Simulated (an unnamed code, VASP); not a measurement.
# Cu2O (Cuprite): VASP beside the unnamed code

Wanted: the spread between two codes on one cell, functional and k mesh. The cell comes out of the VASP series on this material, whose earlier steps may have relaxed, scaled or displaced it; both programs get it as it stands.

Main program and level: unnamed code; plane waves, with VASP 6.6.1 beside it; relaxation of cell and atoms at PBEsol and zone-centre phonons at PBEsol.

### Step 1. Set-up

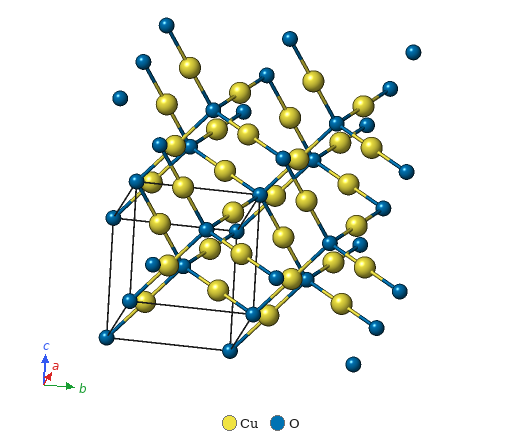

Start, viewed from a free direction; copper yellow, oxygen blue. 2×2×2 cells are drawn. Bonds to atoms that aren't drawn are left out. Some periodic images of atoms are drawn too.

As a file:

```cif
data_structure
_symmetry_space_group_name_H-M 'P 1'
_symmetry_Int_Tables_number 1
_cell_length_a 4.2328
_cell_length_b 4.2328
_cell_length_c 4.2328
_cell_angle_alpha 90.000
_cell_angle_beta 90.000
_cell_angle_gamma 90.000
_cell_volume 75.84
loop_
_atom_site_label
_atom_site_type_symbol
_atom_site_fract_x
_atom_site_fract_y
_atom_site_fract_z
_atom_site_occupancy
Cu1 Cu 0.25000 0.25000 0.25000 1
Cu2 Cu 0.25000 0.75000 0.75000 1
Cu3 Cu 0.75000 0.75000 0.25000 1
Cu4 Cu 0.75000 0.25000 0.75000 1
O5 O 0.00000 0.00000 0.00000 1
O6 O 0.50000 0.50000 0.50000 1
```

### Step 2. The unnamed code: relaxation of cell and atoms, PBEsol

The unnamed code runs on its default PAW (the set named soft_2) files.

The relaxed volume is the usual yardstick between codes: its relative difference is about their pressure difference at one cell divided by the bulk modulus.

The input, input.yaml:

```yaml
crystal:
  lattice:
    - [4.2328119204, 0.0, 0.0]
    - [0.0, 4.2328119204, 0.0]
    - [0.0, 0.0, 4.2328119204]
  atoms:
    - { symbol: Cu, position: [0.25, 0.25, 0.25] }
    - { symbol: Cu, position: [0.25, 0.75, 0.75] }
    - { symbol: Cu, position: [0.75, 0.75, 0.25] }
    - { symbol: Cu, position: [0.75, 0.25, 0.75] }
    - { symbol: O, position: [0.0, 0.0, 0.0] }
    - { symbol: O, position: [0.5, 0.5, 0.5] }
hamiltonian:
  xc: pbesol
  pseudopotentials: { kind: paw }
kpoints:
  mp_grid: { grid: [5, 5, 5] }
scf:
  occupations: { method: gaussian, width: 0.05 }
relax:
  f_tol: 0.01
  max_steps: 60
  cell: { stress_tol: 0.05 }
output:
  forces: true
  stress: true
```

The run is started by

```bash
dft run input.yaml --threads 4 --pin off --max-ram 9216MiB --backend cpu --events-out ev --progress --plain --runs-dir out
```

Numbers of over 12 decimals in the logs are rounded to 6 here.

The log of the run:

```text
Engine: dft, aarch64-unknown-linux-gnu
Pseudopotentials: kind: paw
Pseudopotential: Cu, paw, valence charge 19, recommended cutoff 420 eV (normal), Cu.paw
Pseudopotential: O, paw, valence charge 6, recommended cutoff 420 eV (normal), O.paw
Functional definition: PBEsol
  exchange = pbesol_x
  correlation = pbesol_c
Crystal: 6 atoms, lattice volume = 75.838 Å³
Basis set: ecut = 420 eV, 1503 PW (Γ), exchange–correlation on 60×60×60 points (8 copies of the dense FFT grid, shifted against one another)
Bands: 53, of which v1, the nominal top of the filled ones, is band 44 counted from 1 (43 counted from 0)
Symmetry: 48 space group operations
Space group: Pn-3m (ITA 224), of the structure as read, at distance tolerance 4.2e-5 Å
k-points: 10 of 125
Non-local potential: Cu, projectors of the file, l = 0: 3, l = 1: 2, l = 2: 3, l = 3: 1
Non-local potential: O, projectors of the file, l = 0: 2, l = 1: 2, l = 2: 1
PAW form: soft (Blöchl's): semilocal exchange-correlation on the pseudo side does not see the compensation charge
PAW frozen core: Cu, regenerated for the run's functional, and the local potential with it (the file was generated under x = pbe(κ = 0.804, μ = 0.219515), c = pbe(β = 0.066725))
PAW frozen core: O, regenerated for the run's functional, and the local potential with it (the file was generated under x = pbe(κ = 0.804, μ = 0.219515), c = pbe(β = 0.066725))
PAW one-centre angular grid: Cu, 590 points (default); XC on 64 Gauss nodes
PAW one-centre angular grid: O, 110 points (default); XC on 64 Gauss nodes
Initial density: superposition of atomic densities (neutral atoms: chi_scale 0, normalization atom), corrected by the library's trained network
Initial wavefunctions: pseudopotential atomic-orbital guess
Functional: x = pbesol(κ = 0.804, μ = 0.123457), c = pbesol(β = 0.046)
SCF iter   1: F=—  HF=-27473.987490 eV  |F-HF|=—  |Δ(HF+E_count)|=         —  Δρ=1.98e-2  dr2=1.96e-1  ethr=1.77e-3  ⟨swp⟩=6.0  Hψ=1920  notcnv=0  defer=1
preconditioner: auto → Resta (q_TF=auto, 2.797 Å⁻¹)  ε∞=11.2  [insulator: Δε(μ)=0.537 eV  Ē_g=10.015 eV  σ=0.050 eV  W_gap=1.00  n_scr=26 (ndim 8)  ℏωp=31.9 eV  f_vac=0.020  D(μ)=0.00/eV (n_scr^D=0)  ε∞_Penn≈11.2]
SCF iter   2: F=—  HF=-27473.954990 eV  |F-HF|=—  |Δ(HF+E_count)|=   3.25e-2  Δρ=9.65e-3  dr2=3.65e-2  ethr=2.22e-4  ⟨swp⟩=2.1  Hψ=933  notcnv=0  defer=34
SCF iter   3: F=—  HF=-27473.941359 eV  |F-HF|=—  |Δ(HF+E_count)|=   1.36e-2  Δρ=4.03e-3  dr2=8.26e-3  ethr=4.15e-5  ⟨swp⟩=2.0  Hψ=912  notcnv=0  defer=34
SCF iter   4: F=—  HF=-27473.940068 eV  |F-HF|=—  |Δ(HF+E_count)|=   1.29e-3  Δρ=1.43e-3  dr2=1.32e-3  ethr=9.39e-6  ⟨swp⟩=1.8  Hψ=554  notcnv=0  defer=34
SCF iter   5: F=—  HF=-27473.939896 eV  |F-HF|=—  |Δ(HF+E_count)|=   1.72e-4  Δρ=4.14e-4  dr2=7.31e-5  ethr=1.50e-6  ⟨swp⟩=2.1  Hψ=673  notcnv=0  defer=34
SCF iter   6: F=—  HF=-27473.939775 eV  |F-HF|=—  |Δ(HF+E_count)|=   1.21e-4  Δρ=1.42e-4  dr2=1.10e-5  ethr=8.31e-8  ⟨swp⟩=2.0  Hψ=755  notcnv=0  defer=34
SCF iter   7: F=—  HF=-27473.939774 eV  |F-HF|=—  |Δ(HF+E_count)|=   9.28e-7  Δρ=5.16e-5  dr2=1.51e-6  ethr=1.25e-8  ⟨swp⟩=1.4  Hψ=539  notcnv=0  defer=34
SCF iter   8: F=-27473.939774 eV  HF=-27473.939774 eV  |F-HF|=8.51e-9  |Δ(HF+E_count)|=   1.27e-7  Δρ=4.94e-6  dr2=1.66e-8  ethr=1.14e-10  ⟨swp⟩=3.1  Hψ=1989  notcnv=0
SCF 1 converged in 8 iterations: F = -27473.939774 eV  dr2 = 1.66e-8
  greatest PAW one-centre occupation: 1.000 electrons in one spin orbital (limit 2), on the Cu atom at site 3 (counted from 0), in its partial waves of l = 0
relax step   1: F+E_penalty+E_count = -27473.93977391 eV  Δ(F+E_penalty+E_count) = +0.000e0 eV  max|allowed force component| = 2.698e-18 eV/Å  Δτ_max = 0.0000 Å  P = -0.893 GPa  Ω = 75.838 Å³  (8 SCF iters, dr2 threshold 1.00e-7 eV, accepted)
[...]
relax step   2: F+E_penalty+E_count = -27473.94144016 eV  Δ(F+E_penalty+E_count) = -1.666e-3 eV  max|allowed force component| = 2.005e-17 eV/Å  Δτ_max = 0.0000 Å  P = -0.467 GPa  Ω = 75.594 Å³  energy of the carried Pulay correction = +6.271e-4 eV  (5 SCF iters, dr2 threshold 6.00e-7 eV, accepted)
[...]
relax step   3: F+E_penalty+E_count = -27473.94251357 eV  Δ(F+E_penalty+E_count) = -1.073e-3 eV  max|allowed force component| = 1.272e-17 eV/Å  Δτ_max = 0.0000 Å  P = +0.001 GPa  Ω = 75.328 Å³  energy of the carried Pulay correction = +1.311e-3 eV  (6 SCF iters, dr2 threshold 5.45e-7 eV, accepted)
[...]
relax step   4: F+E_penalty+E_count = -27473.94145794 eV  Δ(F+E_penalty+E_count) = +1.056e-3 eV  max|allowed force component| = 1.349e-17 eV/Å  Δτ_max = 0.0000 Å  P = -0.024 GPa  Ω = 75.328 Å³  stress off target by 2.39e-2 GPa  SCF on the basis re-selected at this cell (its energy is not comparable with the rows above)  (7 SCF iters)
basis re-selected at this cell: Δ(F+E_penalty+E_count) = +1.056e-3 eV, ΔP = -0.025 GPa vs the last step (what re-selecting the basis moved, of the pressure what is left beyond the Pulay correction that the steps carried, after the strain that the cell walked since its last selection, with what the two solves' SCF thresholds leave and, on support functions, any second-order correction that the steps lacked; it is no m [...]
SCF converged after 7 iterations
Free energy (F): -27473.941458 eV
Harris-Foulkes:  -27473.941458 eV  (|F-HF|=0.00e0)
Internal energy: -27473.941458 eV  (E = F + TS)
E sigma→0 (E₀):  -27473.941458 eV
Fermi energy:    11.570562 eV
--- Per-component energies (eV) ---
  E_band       = -1808.264345
  E_kinetic    = 1545.051707
  E_local      = -19551.594222  (includes V_loc(G=0)·N_el)
  E_nonlocal   = 1683.107642
  E_hartree    = 8522.900524
  E_xc         = -494.725439
  E_vxc        = -639.241978  (∫ρ·V_xc dr)
  E_paw        = -6822.875537  (= ΣΔE_a)
  E_vpaw       = -1891.394625  (= ΣTr[D̂ρ^β])
  E_aug_tail   = 0.005718  (compensation charges beyond the density's cutoff)
  E_ewald      = -12356.707238
  E_core_change = 0.895385  (= ΣΔE_core)
  E_smearing   = -0.000000  (= −TS)
  E_closure    = 0.000000  (closes the sum)
  Σ components = -27473.941458   (vs F -27473.941458, Δ=0.00e0)
--- Forces (eV/Å), atoms counted from 1 ---
  atom   1  Cu    -0.00000000     0.00000000     0.00000000
  atom   2  Cu     0.00000000     0.00000000     0.00000000
  atom   3  Cu    -0.00000000    -0.00000000     0.00000000
  atom   4  Cu     0.00000000    -0.00000000     0.00000000
  atom   5  O      0.00000000     0.00000000     0.00000000
  atom   6  O     -0.00000000    -0.00000000    -0.00000000
  max |Σ_I F_I| component: 4.63e-18 eV/Å
--- Stress (GPa, compression-positive) ---
       -0.023851       0.000000      -0.000000
        0.000000      -0.023851      -0.000000
       -0.000000      -0.000000      -0.023851
  P = ⅓ Tr σ = -0.0239 GPa (-0.239 kbar)
--- Relaxed structure (3 steps of the walk, 3 accepted, 1 SCFs on fresh bases) ---
  F+E_penalty+E_count = -27473.94145794 eV   max|allowed force component| = 1.349e-17 eV/Å   (the final SCF, on the basis selected at the relaxed cell)
  cell:  # Å, volume = 75.3280 Å³
    - [4.223302, 0, 0]
    - [0, 4.223302, 0.0]
    - [0, 0.0, 4.223302]
  atoms:
    - { symbol: Cu, position: [0.25, 0.25, 0.25] }
    - { symbol: Cu, position: [0.25, 0.75, 0.75] }
    - { symbol: Cu, position: [0.75, 0.75, 0.25] }
    - { symbol: Cu, position: [0.75, 0.25, 0.75] }
    - { symbol: O, position: [0, 0, 0] }
    - { symbol: O, position: [0.5, 0.5, 0.5] }
```

Elapsed: 5.1 s, on 4 threads of Arm Neoverse V1, shared host; peak memory 0.42 GiB.

### Step 3. VASP: relaxation of cell and atoms, PBEsol

The same cell, functional, mesh and smearing now go to VASP, with its own data sets and cutoff.

Lines of VASP's logs that name or quote its potential files are left out.

The input, INCAR:

```
SYSTEM = Cu2O
PREC = Accurate
ENCUT = 520
EDIFF = 1E-06
NELM = 100
ISMEAR = 0
SIGMA = 0.05
LREAL = .FALSE.
ALGO = Normal
GGA = PS
NBANDS = 34
LASPH = .TRUE.
LORBIT = 11
LWAVE = .FALSE.
LCHARG = .FALSE.
KPAR = 4
IBRION = 2
NSW = 60
ISIF = 3
EDIFFG = -0.01
```

The input, POSCAR:

```
Cu2O
1.0
    4.2328119204      0.0000000000      0.0000000000
    0.0000000000      4.2328119204      0.0000000000
    0.0000000000      0.0000000000      4.2328119204
Cu O
4 2
Direct
    0.2500000000      0.2500000000      0.2500000000
    0.2500000000      0.7500000000      0.7500000000
    0.7500000000      0.7500000000      0.2500000000
    0.7500000000      0.2500000000      0.7500000000
    0.0000000000      0.0000000000      0.0000000000
    0.5000000000      0.5000000000      0.5000000000
```

The input, KPOINTS:

```
Automatic mesh
0
Gamma
5 5 5
0 0 0
```

PAW data sets: Cu and O (PBE family, release 64).

The run is started by

```bash
mpirun -np 4 vasp_std
```

The log of the run:

```text
[banner, memory and clock lines left out]
running    4 mpi-ranks, on    1 nodes
 distrk:  each k-point on    1 cores,    4 groups
 distr:  one band on    1 cores,    1 groups

 POSCAR found type information on POSCAR CuO
 POSCAR found :  2 types and       6 ions
|                                                                             |
|               ----> ADVICE to this user running VASP <----                  |
|                                                                             |
|     You enforced a specific xc type in the INCAR file but a different       |
|     [... a line on the potential file left out ...]
|     I HOPE YOU KNOW WHAT YOU ARE DOING!                                     |
|                                                                             |

 LDA part: xc-table for (Slater+PW92), standard interpolation
 POSCAR, INCAR and KPOINTS ok, starting setup
 FFT: planning ... GRIDC
 FFT: planning ... GRID_SOFT
 FFT: planning ... GRID
 WAVECAR not read
 entering main loop
       N       E                     dE             d eps       ncg     rms          rms(c)
DAV:   1     0.531202583583E+03    0.53120E+03   -0.25469E+04   680   0.262E+03
DAV:   2     0.539154265707E+02   -0.47729E+03   -0.46188E+03   682   0.476E+02
DAV:   3    -0.308615800787E+02   -0.84777E+02   -0.81674E+02   916   0.225E+02
DAV:   4    -0.362444596271E+02   -0.53829E+01   -0.53051E+01  1034   0.627E+01
DAV:   5    -0.362951071586E+02   -0.50648E-01   -0.50596E-01   928   0.809E+00    0.194E+01
DAV:   6    -0.338347310862E+02    0.24604E+01   -0.70712E+01   874   0.159E+02    0.134E+01
DAV:   7    -0.298963685391E+02    0.39384E+01   -0.16683E+01   870   0.100E+02    0.326E+00
DAV:   8    -0.300030186836E+02   -0.10665E+00   -0.21336E+00   946   0.959E+00    0.159E+00
DAV:   9    -0.299755382273E+02    0.27480E-01   -0.12483E-01   988   0.467E+00    0.833E-01
DAV:  10    -0.299647035778E+02    0.10835E-01   -0.63860E-02   968   0.463E+00    0.279E-01
DAV:  11    -0.299633582383E+02    0.13453E-02   -0.72360E-03  1080   0.111E+00    0.556E-02
DAV:  12    -0.299633313694E+02    0.26869E-04   -0.72949E-04   856   0.279E-01    0.298E-02
DAV:  13    -0.299633316085E+02   -0.23917E-06   -0.21037E-04   912   0.216E-01    0.146E-02
DAV:  14    -0.299633283629E+02    0.32456E-05   -0.21182E-05   894   0.997E-02    0.440E-03
DAV:  15    -0.299633281048E+02    0.25806E-06   -0.69944E-07   428   0.163E-02
   1 F= -.29963328E+02 E0= -.29963328E+02  d E =-.299633E+02
 curvature:   0.00 expect dE= 0.000E+00 dE for cont linesearch  0.000E+00
 trial: gam= 0.00000 g(F)=  0.255E-56 g(S)=  0.292E-04 ort = 0.000E+00 (trialstep = 0.100E+01)
 search vector abs. value=  0.292E-04
 reached required accuracy - stopping structural energy minimisation
```

From OUTCAR (step 3):

```text
ion  position               nearest neighbor table
   1  0.250  0.250  0.250-   5 1.83   6 1.83
   2  0.250  0.750  0.750-   5 1.83   6 1.83
   3  0.750  0.750  0.250-   5 1.83   6 1.83
   4  0.750  0.250  0.750-   5 1.83   6 1.83
   5  0.000  0.000  0.000-   1 1.83   2 1.83   3 1.83   4 1.83
   6  0.500  0.500  0.500-   1 1.83   2 1.83   3 1.83   4 1.83

  LATTYP: Found a simple cubic cell.
 ALAT       =     4.2328119204

 Subroutine GETGRP returns: Found 48 space group operations
 (whereof 24 operations were pure point group operations)

The static configuration has the point symmetry T_d .
 The point group associated with its full space group is O_h .

 Found     10 irreducible k-points:

   k-points           NKPTS =     10   k-points in BZ     NKDIM =     10   number of bands    NBANDS=     34

   dimension x,y,z NGX =    32 NGY =   32 NGZ =   32
   dimension x,y,z NGXF=    64 NGYF=   64 NGZF=   64

   ENCUT  =  520.0 eV  38.22 Ry    6.18 a.u.   7.87  7.87  7.87*2*pi/ulx,y,z

   NELECT =      56.0000    total number of electrons

 k-points in reciprocal lattice and weights: Automatic mesh
   0.00000000  0.00000000  0.00000000       0.008
   0.20000000  0.00000000  0.00000000       0.048
   0.40000000  0.00000000  0.00000000       0.048
   0.20000000  0.20000000  0.00000000       0.096
   0.40000000  0.20000000  0.00000000       0.192
   0.40000000  0.40000000  0.00000000       0.096
   0.20000000  0.20000000  0.20000000       0.064
   0.40000000  0.20000000  0.20000000       0.192
   0.40000000  0.40000000  0.20000000       0.192
   0.40000000  0.40000000  0.40000000       0.064

 average (electrostatic) potential at core
       1 -65.7635       2 -65.7635       3 -65.7635       4 -65.7635       5 -71.8836
       6 -71.8836

 E-fermi :   5.0447

 k-point     1 :       0.0000    0.0000    0.0000
  band No.  band energies     occupation
    ...
     24       3.2143      2.00000
     25       3.2143      2.00000
     26       4.8266      2.00000
     27       4.8266      2.00000
     28       4.8266      2.00000
     29       5.3757      0.00000
     30       5.9401      0.00000
     31       5.9401      0.00000
     32      12.8457      0.00000
     33      12.8457      0.00000
    ...

 k-point     2 :       0.2000    0.0000    0.0000
  band No.  band energies     occupation
    ...
     24       3.1906      2.00000
     25       3.1906      2.00000
     26       3.6953      2.00000
     27       4.7254      2.00000
     28       4.7254      2.00000
     29       5.7228      0.00000
     30       6.5720      0.00000
     31       7.1395      0.00000
     32      12.2667      0.00000
     33      12.4081      0.00000
    ...

 k-point     3 :       0.4000    0.0000    0.0000
  band No.  band energies     occupation
    ...
     24       3.1014      2.00000
     25       3.5073      2.00000
     26       3.5073      2.00000
     27       4.4796      2.00000
     28       4.4796      2.00000
     29       6.6122      0.00000
     30       7.4896      0.00000
     31       8.0582      0.00000
     32      10.0558      0.00000
     33      12.3644      0.00000
    ...

  Total       -0.0348099     -0.0348099     -0.0348099      0.0000000     -0.0000000      0.0000000
  in kB       -0.7354039     -0.7354039     -0.7354039      0.0000000     -0.0000000      0.0000000
  external PRESSURE =      -0.7354039 kB  Pullay stress =       0.0000000 kB

  energy-cutoff  :      520.00
  volume of cell :       75.84
      direct lattice vectors                 reciprocal lattice vectors
     4.232811920  0.000000000  0.000000000     0.236249571  0.000000000  0.000000000
     0.000000000  4.232811920  0.000000000     0.000000000  0.236249571  0.000000000
     0.000000000  0.000000000  4.232811920     0.000000000  0.000000000  0.236249571

 POSITION                                       TOTAL-FORCE (eV/Angst)
 -----------------------------------------------------------------------------------
      1.05820      1.05820      1.05820        -0.000000      0.000000     -0.000000
      1.05820      3.17461      3.17461        -0.000000     -0.000000      0.000000
      3.17461      3.17461      1.05820         0.000000      0.000000     -0.000000
      3.17461      1.05820      3.17461        -0.000000      0.000000      0.000000
      0.00000      0.00000      0.00000         0.000000     -0.000000     -0.000000
      2.11641      2.11641      2.11641         0.000000     -0.000000     -0.000000
 -----------------------------------------------------------------------------------
    total drift:                               -0.000000      0.000000      0.000000

  FREE ENERGIE OF THE ION-ELECTRON SYSTEM (eV)
  ---------------------------------------------------
  free  energy   TOTEN  =       -29.9633281048 eV

  energy  without entropy=      -29.9633281048  energy(sigma->0) =      -29.96332810

 reached required accuracy - stopping structural energy minimisation

 total charge
# of ion       s       p       d       tot
------------------------------------------
    1        0.435   0.344   9.224  10.003
    2        0.435   0.344   9.224  10.003
    3        0.435   0.344   9.224  10.003
    4        0.435   0.344   9.224  10.003
    5        1.539   3.477   0.000   5.016
    6        1.539   3.477   0.000   5.016
--------------------------------------------------
tot          4.818   8.331  36.895  50.043

[... 3 further parts left out ...]
```

CONTCAR:

```
Cu2O
   1.00000000000000
     4.2328119203999997    0.0000000000000000    0.0000000000000000
     0.0000000000000000    4.2328119203999997    0.0000000000000000
     0.0000000000000000    0.0000000000000000    4.2328119203999997
  Cu              O
     4     2
Direct
     0.2500000000000000    0.2500000000000000    0.2500000000000000
     0.2500000000000000    0.7500000000000000    0.7500000000000000
     0.7500000000000000    0.7500000000000000    0.2500000000000000
     0.7500000000000000    0.2500000000000000    0.7500000000000000
     0.0000000000000000    0.0000000000000000    0.0000000000000000
     0.5000000000000000    0.5000000000000000    0.5000000000000000
```

### Step 4. Differences

Known differences besides the PAW data sets themselves: both relaxations stop at a tolerance, which leaves soft axes loose, and VASP keeps its plane-wave basis; the data sets hold 88 valence electrons in the unnamed code (default PAW (the set named soft_2) files) and 56 in VASP; the cutoff is 420 eV in the unnamed code and 520 eV in VASP; the unnamed code makes its cores anew for this functional, VASP keeps those of its PBE data sets; the unnamed code adds a Pulay correction to the stress that steers its cell, VASP none. Total energies have different zeros and are not compared.

Both answers:

```
                                         quantity  unnamed  VASP  difference
                                      volume (Å³)   75.33  75.84     -0.67 %
edge a after relaxation, in the typed setting (Å)   4.223  4.233     -0.22 %
```

The walks stopped with -0.02 GPa left in the unnamed code and -0.07 GPa in VASP; each walk ends within a tolerance, so the volume difference is uncertain by about these residues over the bulk modulus, most in soft cells.

(Part 1 of 2 ends here.)

[Lines on the potential files, build, host, timing and source positions are cut from VASP's logs without a mark.]

[Logs are printed without paths, hosts, clocks, repeated set-up lines and the standing remarks that a program may print on its own settings, such as how far it seeks lower states.]

[Hosts, paths, dates, database ids (printed as entryN), source tags and the programs' standing remarks are cut or masked in the printed files.]
